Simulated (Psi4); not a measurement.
# TPSSh/aug-cc-pVDZ run of C2H3Br (vinyl bromide)

Aim: the vertical singlet–triplet gap of C2H3Br (vinyl bromide) at TPSSh/aug-cc-pVDZ, from 2 runs. 

The results are computed with Psi4 1.11.

1 further run of the same task is left out (set aside as unsound or not needed).

**Measured values to compare with.**

From NIST CCCBDB, for the gas: dipole moment 1.42 D.

The results are compared with them further down.

**1. The system as given**

The species is C2H3Br (6 atoms), meant as a singlet with charge 0. SMILES: `C=CBr`. Geometry: relaxed at PBE0-D4/def2-TZVP.

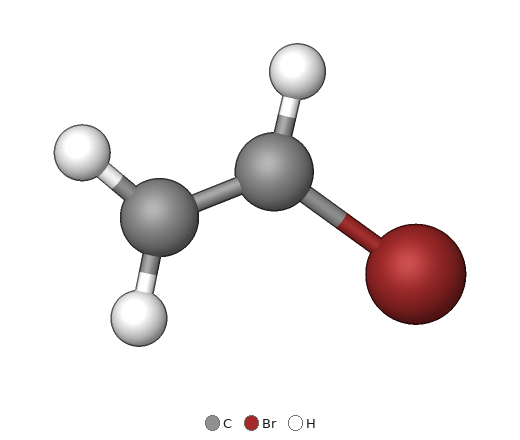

Viewed from a chosen angle; carbon grey, bromine red, hydrogen white.

**2. The energy at TPSSh/aug-cc-pVDZ**

File input.in:

```
memory 1600 MB

molecule molecule1 {
  C     -0.550460     0.207600    -0.473000
  C      0.418150     0.025740     0.403150
  Br     1.201850    -1.649360     0.746820
  H     -0.963860    -0.603240    -1.059290
  H     -0.955390     1.202650    -0.619610
  H      0.849720     0.816610     1.001930
  symmetry c1
}

set {
  puream               true
  e_convergence        1e-09
  d_convergence        1e-08
  scf_type             pk
  dft_radial_points    99
  dft_spherical_points 590
}

result, w = energy('tpssh/aug-cc-pVDZ', return_wfn=True)
print_variables()
```

The run is started by

```console
$ psi4 -n 1 input.in input.out
```

input.out:

```text
[...]
  Running in c1 symmetry.
[...]
  Nuclear repulsion =  145.186770947368899
[...]
  Multiplicity = 1
[...]
  Nalpha       = 25
  Nbeta        = 25
[...]
    Number of basis functions: 109
[...]
   @RKS iter   1: -2651.63938189275586   -1.35640e+00   8.52532e-03 ADIIS/DIIS
[...]
   @RKS iter  12: -2652.04935734650189    1.81899e-12   3.07039e-09 DIIS
[...]
    Orbital Energies [Eh]
    ---------------------
    Doubly Occupied:
       1A   -482.586066     2A    -62.303137     3A    -56.090713
       4A    -56.087240     5A    -56.087020     6A    -10.184977
       7A    -10.141592     8A     -8.639629     9A     -6.461732
      10A     -6.449118    11A     -6.448451    12A     -2.581079
      13A     -2.577729    14A     -2.577262    15A     -2.567476
      16A     -2.567474    17A     -0.816826    18A     -0.725235
      19A     -0.569698    20A     -0.469805    21A     -0.430094
      22A     -0.360501    23A     -0.335360    24A     -0.280823
      25A     -0.250157
[...]
  @RKS Final Energy: -2652.04935734650189
   => Energetics <=
    Nuclear Repulsion Energy =            145.1867709473688990
    One-Electron Energy =               -3974.1854476367216193
    Two-Electron Energy =                1270.0076209276046484
    DFT Exchange-Correlation Energy =     -93.0583015847540906
    Empirical Dispersion Energy =           0.0000000000000000
    VV10 Nonlocal Energy =                  0.0000000000000000
    Total Energy =                      -2652.0493573465018926
[...]
 Multipole Moments:
 ------------------------------------------------------------------------------------
     Multipole            Electronic (a.u.)      Nuclear  (a.u.)        Total (a.u.)
 ------------------------------------------------------------------------------------
 L = 1.  Multiply by 2.5417464519 to convert [e a0] to [Debye]
 Dipole X            :          5.9716527           -6.2451275           -0.2734748
 Dipole Y            :         -8.0540234            8.5521462            0.4981228
 Dipole Z            :          3.7444915           -3.8850681           -0.1405766
 Magnitude           :                                                    0.5853858
[...]
```

Wall time 38 s (1 thread of Intel Xeon 6975P-C (Granite Rapids), shared host); peak memory 0.77 GiB.

**3. The triplet: energy and gradient at UTPSSh/aug-cc-pVDZ**

File c2h3br.json:

```json
{
  "schema_name": "qcschema_input",
  "schema_version": 1,
  "molecule": {
    "schema_name": "qcschema_molecule",
    "schema_version": 2,
    "symbols": ["C", "C", "Br", "H", "H", "H"],
    "geometry": [-1.04021864, 0.39230714, -0.89384046, 0.79018898, 0.04864155, 0.76184309, 2.27116734, -3.11683868, 1.41128526, -1.82143142, -1.13995839, -2.00176799, -1.80542544, 2.27267912, -1.1708932, 1.60573808, 1.54316925, 1.8933733],
    "molecular_charge": 0,
    "molecular_multiplicity": 3,
    "fix_symmetry": "c1",
    "fix_com": true,
    "fix_orientation": true
  },
  "driver": "gradient",
  "model": {
    "method": "tpssh",
    "basis": "aug-cc-pVDZ"
  },
  "keywords": {
    "reference": "uks",
    "puream": true,
    "e_convergence": 1e-09,
    "d_convergence": 1e-08,
    "scf_type": "pk",
    "dft_radial_points": 99,
    "dft_spherical_points": 590,
    "maxiter": 100
  }
}
```

The run is started by

```console
$ psi4 --qcschema c2h3br.json -n 1 --memory 1600MB
```

stdout:

```text
[...]
  Running in c1 symmetry.
[...]
  Nuclear repulsion =  145.186771132796622
[...]
  Multiplicity = 3
[...]
  Nalpha       = 26
  Nbeta        = 24
[...]
    Number of basis functions: 109
[...]
   @UKS iter   1: -2651.08991945906155   -8.06933e-01   1.05091e-02 ADIIS/DIIS
[...]
   @UKS iter  14: -2651.89810076018375   -1.59162e-11   7.87617e-09 DIIS
[...]
   @S^2 Observed:                2.009452409E+00
[...]
    Orbital Energies [Eh]
    ---------------------
    Alpha Occupied:
       1A   -482.606312     2A    -62.322611     3A    -56.109756
       4A    -56.107862     5A    -56.106346     6A    -10.176495
       7A    -10.142421     8A     -8.658801     9A     -6.479087
      10A     -6.471105    11A     -6.466779    12A     -2.599180
      13A     -2.597602    14A     -2.594413    15A     -2.588066
      16A     -2.587759    17A     -0.837653    18A     -0.748266
      19A     -0.577651    20A     -0.476560    21A     -0.436841
      22A     -0.377536    23A     -0.363271    24A     -0.294035
      25A     -0.290577    26A     -0.109077
    Alpha Virtual:
[...]
  @UKS Final Energy: -2651.89810076018375
   => Energetics <=
    Nuclear Repulsion Energy =            145.1867711327966219
    One-Electron Energy =               -3973.4020968262502720
    Two-Electron Energy =                1269.4112669772368918
    DFT Exchange-Correlation Energy =     -93.0940420439668941
    Empirical Dispersion Energy =           0.0000000000000000
    VV10 Nonlocal Energy =                  0.0000000000000000
    Total Energy =                      -2651.8981007601837518
[...]
 Multipole Moments:
 ------------------------------------------------------------------------------------
     Multipole            Electronic (a.u.)      Nuclear  (a.u.)        Total (a.u.)
 ------------------------------------------------------------------------------------
 L = 1.  Multiply by 2.5417464519 to convert [e a0] to [Debye]
 Dipole X            :        -76.0390504           75.9695602           -0.0694903
 Dipole Y            :        104.0680009         -103.7677717            0.3002292
 Dipole Z            :        -47.3179218           47.3237120            0.0057902
 Magnitude           :                                                    0.3082207
[...]
  -Total Gradient:
     Atom            X                  Y                   Z
    ------   -----------------  -----------------  -----------------
       1        0.140782203827    -0.017023992750     0.129592742612
       2       -0.149537453650     0.025442878411    -0.135892879122
       3        0.006095331704    -0.006846313256     0.004150899733
       4        0.003391012155     0.000806779009     0.003411941614
       5        0.003064950970    -0.002703435194     0.002264055337
       6       -0.003798605766     0.000325186048    -0.003528928112
[...]
```

The result, in JSON:

```text
{
 "driver": "gradient",
 "model": {
  "method": "tpssh",
  "basis": "aug-cc-pVDZ"
 },
 "success": true,
 "return_result": [0.14078220382732842, -0.017023992750077616, 0.12959274261167653, -0.14953745364975507, 0.02544287841067351, -0.13589287912164894, 0.0060953317042574465, -0.006846313255772021, 0.004150899732746776, 0.00339101215478705, 0.0008067790091292604, 0.0034119416142442266, 0.003064950969758569, -0.00270343519405819, 0.002264055336940938, -0.0037986057659487454, 0.00032518604812339924, -0.0035289281116856197],
 "properties": {
  "calcinfo_nbasis": 109,
  "calcinfo_nmo": 109,
  "calcinfo_nalpha": 26,
  "calcinfo_nbeta": 24,
  "calcinfo_natom": 6,
  "nuclear_repulsion_energy": 145.18677113279662,
  "return_energy": -2651.8981007601838,
  "return_gradient": [0.14078220382732842, -0.017023992750077616, 0.12959274261167653, -0.14953745364975507, 0.02544287841067351, -0.13589287912164894, 0.0060953317042574465, -0.006846313255772021, 0.004150899732746776, 0.00339101215478705, 0.0008067790091292604, 0.0034119416142442266, 0.003064950969758569, -0.00270343519405819, 0.002264055336940938, -0.0037986057659487454, 0.00032518604812339924, -0.0035289281116856197],
  "scf_one_electron_energy": -3973.4020968262503,
  "scf_two_electron_energy": 1269.411266977237,
  "scf_xc_energy": -93.0940420439669,
  "scf_dipole_moment": [-0.06949026273110803, 0.3002292435246403, 0.005790234478958212],
  "scf_total_energy": -2651.8981007601838,
  "scf_total_gradient": [0.14078220382732842, -0.017023992750077616, 0.12959274261167653, -0.14953745364975507, 0.02544287841067351, -0.13589287912164894, 0.0060953317042574465, -0.006846313255772021, 0.004150899732746776, 0.00339101215478705, 0.0008067790091292604, 0.0034119416142442266, 0.003064950969758569, -0.00270343519405819, 0.002264055336940938, -0.0037986057659487454, 0.00032518604812339924, -0.0035289281116856197],
  "scf_iterations": 14
 }
}
```

Wall time 88 s (1 thread of Intel Xeon 6975P-C (Granite Rapids), shared host); peak memory 0.77 GiB.

**4. What came out**

Level: TPSSh/aug-cc-pVDZ.

| quantity | value |
| --- | --- |
| singlet: total energy | -2652.04936 Eh |
| singlet: dipole moment | 1.49 D |
| singlet: HOMO energy | -6.81 eV |
| singlet: LUMO energy | -0.85 eV |
| singlet: HOMO–LUMO gap | 5.95 eV |
| triplet: total energy | -2651.89810 Eh |
| triplet: dipole moment | 0.78 D |
| triplet: HOMO energy (highest over α and β) | -2.97 eV |
| triplet: ⟨S²⟩ | 2.009 |
| triplet: largest force on an atom | 10.472 eV/Å |
| vertical energy of the triplet above the singlet | 4.116 eV |

**Reading.** At this shape the triplet lies 4.12 eV (397 kJ/mol) above the singlet. At TPSSh/aug-cc-pVDZ: The measured dipole moment is 1.42 D (NIST CCCBDB); the computed value is 0.07 D (5 %) too high.
